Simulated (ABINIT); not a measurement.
# Zero-point renormalisation of the gap of BN (scaled on purpose to 1.08 of the tabulated volume) by perturbation theory

Aim: the zero-point and thermal shift of the gap of BN (scaled on purpose to 1.08 of the tabulated volume) in non-adiabatic Allen–Heine–Cardona theory.

Calculated with ABINIT 10.8.3; DFT LDA, scalar-relativistic, plane waves, PseudoDojo norm-conserving pseudopotentials.

### Step 1. Set-up

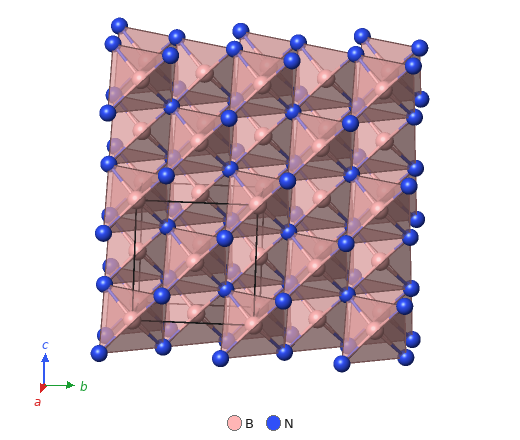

The starting structure, seen slightly off an axis (boron pink, nitrogen blue). 1×2×2 cells are drawn. This picture shows the conventional cell, with its axes. Some periodic images of atoms are drawn too.

### Step 2. Ground state

The ground state, with its potential written out for the Sternheimer part of the self-energy.

The input, gs.abi:

```
# ground state
tolvrs 1.0d-16
prtden 1
prtwf 1

# basis, mesh and filling
ecut 42.0
ngkpt 8 8 8
nshiftk 1
shiftk 0.0 0.0 0.0
istwfk *1
occopt 1
nband 4
nstep 100
diemac 9.0
prtebands 0
prtgsr 0

# cell and atoms
acell 3*1.0 Angstrom
rprim 
    -1.860112861 0.0 1.860112861
    0.0 1.860112861 1.860112861
    -1.860112861 1.860112861 0.0
ntypat 2
znucl 5 7
natom 2
typat 1 2
xred 
    0.0 0.0 0.0
    0.75 0.75 0.75
pp_dirpath "./pseudo"
pseudos "B.upf, N.upf"

prtpot 1
```

Command:

```
$ OMP_NUM_THREADS=1 mpirun -n 5 abinit gs.abi > gs.log
```

Numbers of over 12 decimals in the logs are rounded to 6 here.

The program printed:

```text
- input  file    -> gs.abi
- output file    -> gs.abo
- root for input  files -> gsi
- root for output files -> gso

 Symmetries : space group F-4 3 m (#216); Bravais cF (face-center cubic)
================================================================================
 Values of the parameters that define the memory need of the present run
     intxc =       0    ionmov =       0      iscf =       7    lmnmax =       4
     lnmax =       4     mgfft =      30  mpssoang =       2    mqgrid =    3001
[...]
0.04688    0.09375    0.04688    0.02344    0.01172
           xangst      0.0000000000E+00  0.0000000000E+00  0.0000000000E+00
[...]
xcart      0.0000000000E+00  0.0000000000E+00  0.0000000000E+00
                      -5.2726558059E+00  5.2726558059E+00  5.2726558059E+00
             xred      0.0000000000E+00  0.0000000000E+00  0.0000000000E+00
                       7.5000000000E-01  7.5000000000E-01  7.5000000000E-01
            znucl        5.00000    7.00000

================================================================================
[key lines of the parts left out:]
pressure_GPa:  -3.7048E+01
```

Wall time 3.9 s (5 MPI ranks of Intel Xeon at 2.80GHz (Skylake/Cascade Lake), shared host); peak memory 0.07 GiB.

Numbers from this step:

- free energy: -365.1614 eV
- volume per atom: 6.436 Å³
- pressure: -37.05 GPa

The run ends at a pressure of -37.05 GPa.

### Step 3. Phonons and first-order potentials

Phonons and first-order potentials on the 4×4×4 mesh, with the field response for the long-range dipole terms.

The input, dfpt.abi:

```
ndtset 9

# common to the responses
getwfk_filepath "gso_WFK"
nqpt 1
kptopt 3
rfphon 1
rfatpol 1 2
rfdir 1 1 1
tolvrs 1.0d-08
prtpot 1
prtwf 0
prepgkk 0

# d/dk
qpt1 0.0 0.0 0.0
kptopt1 2
rfphon1 0
rfelfd1 2
iscf1 -3
tolvrs1 0.0
tolwfr1 1.0d-18
prtwf1 1
prtpot1 0

# zone centre: displacements and field
qpt2 0.0 0.0 0.0
kptopt2 2
rfelfd2 3
getddk2 1

# the other wavevectors
qpt3 0.25 0.0 0.0
qpt4 0.5 0.0 0.0
qpt5 0.25 0.25 0.0
qpt6 0.5 0.25 0.0
qpt7 -0.25 0.25 0.0
qpt8 0.5 0.5 0.0
qpt9 -0.25 0.5 0.25
getwfq_filepath3 "gso_WFK"
getwfq_filepath4 "gso_WFK"
getwfq_filepath5 "gso_WFK"
getwfq_filepath6 "gso_WFK"
getwfq_filepath7 "gso_WFK"
getwfq_filepath8 "gso_WFK"
getwfq_filepath9 "gso_WFK"

# basis, mesh and filling
ecut 42.0
ngkpt 8 8 8
nshiftk 1
shiftk 0.0 0.0 0.0
istwfk *1
occopt 1
nband 4
nstep 100
diemac 9.0
prtebands 0
prtgsr 0

# cell and atoms
acell 3*1.0 Angstrom
rprim 
    -1.860112861 0.0 1.860112861
    0.0 1.860112861 1.860112861
    -1.860112861 1.860112861 0.0
ntypat 2
znucl 5 7
natom 2
typat 1 2
xred 
    0.0 0.0 0.0
    0.75 0.75 0.75
pp_dirpath "./pseudo"
pseudos "B.upf, N.upf"
```

Command:

```
$ OMP_NUM_THREADS=1 mpirun -n 5 abinit dfpt.abi > dfpt.log
```

The program printed:

```text
- input  file    -> dfpt.abi
- output file    -> dfpt.abo
- root for input  files -> dfpti
- root for output files -> dfpto

 DATASET    1 : space group F-4 3 m (#216); Bravais cF (face-center cubic)
================================================================================
 Values of the parameters that define the memory need for DATASET  1 (RF).
     intxc =       0      iscf =      -3    lmnmax =       4     lnmax =       4
     mgfft =      30  mpssoang =       2    mqgrid =    3001     natom =       2
[...]
[...]
                       outvars : Printing only first  50 k-points.
           xangst      0.0000000000E+00  0.0000000000E+00  0.0000000000E+00
[...]
xcart      0.0000000000E+00  0.0000000000E+00  0.0000000000E+00
                      -5.2726558059E+00  5.2726558059E+00  5.2726558059E+00
             xred      0.0000000000E+00  0.0000000000E+00  0.0000000000E+00
                       7.5000000000E-01  7.5000000000E-01  7.5000000000E-01
            znucl        5.00000    7.00000

================================================================================
```

The job ended after 11 min (5 MPI ranks; peak memory 0.11 GiB).

ε∞:

```
4.65 0.00 0.00
0.00 4.65 0.00
0.00 0.00 4.65
```

The ε∞ is isotropic, 4.65.

### Step 4. Bands for the sum, k-mesh 4×4×4

The sum over wavevectors needs wavefunctions at k + q, with a few empty bands.

The input, nscf4_14.abi:

```
# bands on the mesh of the sum
iscf -2
getden_filepath "gso_DEN"
tolwfr 1.0d-16
nbdbuf 4
prtwf 1

# basis, mesh and filling
ecut 42.0
ngkpt 4 4 4
nshiftk 1
shiftk 0.0 0.0 0.0
istwfk *1
occopt 1
nband 18
nstep 100
diemac 9.0
prtebands 0
prtgsr 0

# cell and atoms
acell 3*1.0 Angstrom
rprim 
    -1.860112861 0.0 1.860112861
    0.0 1.860112861 1.860112861
    -1.860112861 1.860112861 0.0
ntypat 2
znucl 5 7
natom 2
typat 1 2
xred 
    0.0 0.0 0.0
    0.75 0.75 0.75
pp_dirpath "./pseudo"
pseudos "B.upf, N.upf"
```

Command:

```
$ OMP_NUM_THREADS=1 mpirun -n 5 abinit nscf4_14.abi > nscf4_14.log
```

The program printed:

```text
- input  file    -> nscf4_14.abi
- output file    -> nscf4_14.abo
- root for input  files -> nscf4_14i
- root for output files -> nscf4_14o

 Symmetries : space group F-4 3 m (#216); Bravais cF (face-center cubic)
================================================================================
 Values of the parameters that define the memory need of the present run
     intxc =       0    ionmov =       0      iscf =      -2    lmnmax =       4
     lnmax =       4     mgfft =      30  mpssoang =       2    mqgrid =    3001
[...]
typat      1  2
              wtk        0.01563    0.12500    0.06250    0.09375    0.37500    0.18750
                         0.04688    0.09375
           xangst      0.0000000000E+00  0.0000000000E+00  0.0000000000E+00
[...]
xcart      0.0000000000E+00  0.0000000000E+00  0.0000000000E+00
                      -5.2726558059E+00  5.2726558059E+00  5.2726558059E+00
             xred      0.0000000000E+00  0.0000000000E+00  0.0000000000E+00
                       7.5000000000E-01  7.5000000000E-01  7.5000000000E-01
            znucl        5.00000    7.00000

================================================================================
```

Wall time 4.1 s (5 MPI ranks); peak memory 0.07 GiB.

Numbers from this step:

* gap on the mesh of this run: 4.299 eV

### Step 5. Self-energy, k-mesh 4×4×4, fine mesh 4×4×4

The Fan–Migdal and Debye–Waller terms at the band edges. High empty bands enter by the Sternheimer equation, and the divergence of polar coupling at the zone centre is integrated analytically.

The input, eph_q4.abi:

```
# electron-phonon self-energy
optdriver 7
eph_task 4
getddb_filepath "merged_DDB"
getdvdb_filepath "merged_DVDB"
getwfk_filepath "nscf4_14o_WFK"
getpot_filepath "gso_POT"
ddb_ngqpt 4 4 4
eph_ngqpt_fine 4 4 4
eph_stern 1
eph_intmeth 1
zcut 0.01 eV
tmesh 0.0 100.0 9
gw_qprange 0
symsigma 1
eph_frohl_ntheta 12
nfreqsp 241
freqspmax 2.4 eV
prtphdos 0
mixprec 1
boxcutmin 1.1
tolwfr 1.0d-14

# basis, mesh and filling
ecut 42.0
ngkpt 4 4 4
nshiftk 1
shiftk 0.0 0.0 0.0
istwfk *1
occopt 1
nband 14
nstep 100
diemac 9.0
prtebands 0
prtgsr 0

# cell and atoms
acell 3*1.0 Angstrom
rprim 
    -1.860112861 0.0 1.860112861
    0.0 1.860112861 1.860112861
    -1.860112861 1.860112861 0.0
ntypat 2
znucl 5 7
natom 2
typat 1 2
xred 
    0.0 0.0 0.0
    0.75 0.75 0.75
pp_dirpath "./pseudo"
pseudos "B.upf, N.upf"
```

The input, mrgddb.in:

```
merged_DDB
merged
8
dfpto_DS2_DDB
dfpto_DS3_DDB
dfpto_DS4_DDB
dfpto_DS5_DDB
dfpto_DS6_DDB
dfpto_DS7_DDB
dfpto_DS8_DDB
dfpto_DS9_DDB
```

The input, mrgdv.in:

```
merged_DVDB
merged
28
dfpto_DS2_POT1
dfpto_DS2_POT4
dfpto_DS3_POT1
dfpto_DS3_POT2
dfpto_DS3_POT4
dfpto_DS3_POT5
dfpto_DS4_POT1
dfpto_DS4_POT2
dfpto_DS4_POT4
dfpto_DS4_POT5
dfpto_DS5_POT1
dfpto_DS5_POT4
dfpto_DS6_POT1
dfpto_DS6_POT2
dfpto_DS6_POT3
dfpto_DS6_POT4
dfpto_DS6_POT5
dfpto_DS6_POT6
dfpto_DS7_POT1
dfpto_DS7_POT3
dfpto_DS7_POT4
dfpto_DS7_POT6
dfpto_DS8_POT1
dfpto_DS8_POT4
dfpto_DS9_POT1
dfpto_DS9_POT2
dfpto_DS9_POT4
dfpto_DS9_POT5
```

Command:

```
$ OMP_NUM_THREADS=1 mpirun -n 5 abinit eph_q4.abi > eph_q4.log
```

The program printed:

```text
- input  file    -> eph_q4.abi
- output file    -> eph_q4.abo
- root for input  files -> eph_q4i
- root for output files -> eph_q4o

 Symmetries : space group F-4 3 m (#216); Bravais cF (face-center cubic)
================================================================================
 Values of the parameters that define the memory need of the present run
     intxc =       0    ionmov =       0      iscf =       7    lmnmax =       4
     lnmax =       4     mgfft =      16  mpssoang =       2    mqgrid =    3001
[...]
tolwfr      1.00000000E-14
            tmesh      0.00000000E+00  1.00000000E+02  9.00000000E+00
            typat      1  2
           xangst      0.0000000000E+00  0.0000000000E+00  0.0000000000E+00
[...]
xcart      0.0000000000E+00  0.0000000000E+00  0.0000000000E+00
                      -5.2726558059E+00  5.2726558059E+00  5.2726558059E+00
             xred      0.0000000000E+00  0.0000000000E+00  0.0000000000E+00
                       7.5000000000E-01  7.5000000000E-01  7.5000000000E-01
             zcut      3.67493222E-04 Hartree
            znucl        5.00000    7.00000

================================================================================
```

Elapsed: 5.3 s, on 5 MPI ranks; peak memory 0.08 GiB; 25 s of CPU time.

Bands 1 to 4 are filled; E_QP and Z are left blank where the level sits near a pole and the linearised equation fails. Self energy, by row:

```
T (K)   k1   k2  k3  band  E_KS (eV)  E_QP (eV)  E_QP - E_KS (eV)  Re Sigma(E_KS) (eV)  Im Sigma(E_KS) (eV)      Z  Fan-Migdal (eV)  Debye-Waller (eV)
    0    0    0   0     2      6.921      7.092             0.171                0.268               -0.001  0.637            -2.19              2.458
    0    0    0   0     3      6.921      7.092             0.171                0.268               -0.001  0.637            -2.19              2.458
    0    0    0   0     4      6.921      7.092             0.171                0.268               -0.001  0.637            -2.19              2.458
    0    0    0   0     5      15.25      15.05            -0.207               -0.358               -0.004  0.577           -1.936              1.578
    0    0    0   0     6      15.25      15.05            -0.207               -0.358               -0.004  0.577           -1.936              1.578
    0    0    0   0     7      15.25      15.05            -0.207               -0.358               -0.004  0.577           -1.936              1.578
  300    0    0   0     2      6.921      7.093             0.171                0.272               -0.001   0.63           -2.504              2.776
  300    0    0   0     3      6.921      7.093             0.171                0.272               -0.001   0.63           -2.504              2.776
  300    0    0   0     4      6.921      7.093             0.171                0.272               -0.001   0.63           -2.504              2.776
  300    0    0   0     5      15.25      15.04            -0.211               -0.376               -0.004  0.562           -2.135              1.759
  300    0    0   0     6      15.25      15.04            -0.211               -0.376               -0.004  0.562           -2.135              1.759
  300    0    0   0     7      15.25      15.04            -0.211               -0.376               -0.004  0.562           -2.135              1.759
  600    0    0   0     2      6.921      7.095             0.174                0.299               -0.001  0.582           -3.633              3.932
  600    0    0   0     3      6.921      7.095             0.174                0.299               -0.001  0.582           -3.633              3.932
  600    0    0   0     4      6.921      7.095             0.174                0.299               -0.001  0.582           -3.633              3.932
  600    0    0   0     5      15.25          -                 -               -0.457               -0.006      -           -2.903              2.446
  600    0    0   0     6      15.25          -                 -               -0.457               -0.006      -           -2.903              2.446
  600    0    0   0     7      15.25          -                 -               -0.457               -0.006      -           -2.903              2.446
    0  0.5  0.5   0     3      2.398      2.544             0.146                0.243               -0.006  0.602           -1.448              1.691
    0  0.5  0.5   0     4      2.398      2.544             0.146                0.243               -0.006  0.602           -1.448              1.691
    0  0.5  0.5   0     5      11.22         11             -0.22               -0.371               -0.007  0.592           -0.763              0.392
  300  0.5  0.5   0     3      2.398      2.546             0.148                0.254               -0.007  0.581            -1.65              1.904
  300  0.5  0.5   0     4      2.398      2.546             0.148                0.254               -0.007  0.581            -1.65              1.904
  300  0.5  0.5   0     5      11.22         11            -0.222               -0.377               -0.007  0.588           -0.814              0.437
  600  0.5  0.5   0     3      2.398          -                 -                0.302                -0.01      -           -2.386              2.689
  600  0.5  0.5   0     4      2.398          -                 -                0.302                -0.01      -           -2.386              2.689
  600  0.5  0.5   0     5      11.22      10.99            -0.227               -0.412               -0.008   0.55            -1.02              0.607
```

Non-adiabatic Allen-Heine-Cardona theory, fixed cell. The shift of the fundamental gap, on the mass shell by temperature:

```
temperature (K)  shift of the fundamental gap, on the mass shell (meV)
              0                                                   -639
            100                                                   -639
            200                                                   -641
            300                                                   -649
            400                                                   -664
            500                                                   -685
            600                                                   -711
            700                                                   -741
            800                                                   -772
```

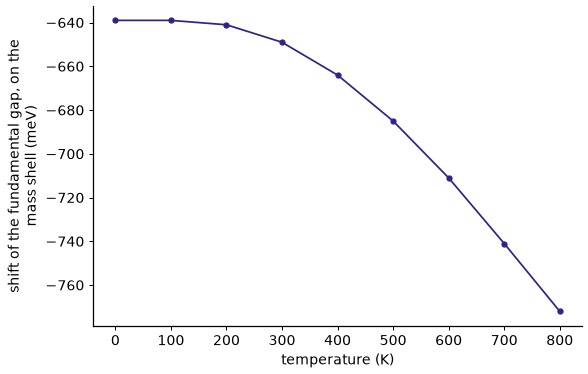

Shift of the fundamental gap, on the mass shell against temperature.

(Continued in part 2 of 3.)

[Launcher and loader lines and one remark on files are left out of these logs.]

[Logs are printed without paths, hosts, clocks, repeated set-up lines and the standing remarks that a program may print on its own settings, such as how far it seeks lower states.]

[Hosts, paths, dates, database ids (printed as entryN), source tags and the programs' standing remarks are cut or masked in the printed files.]
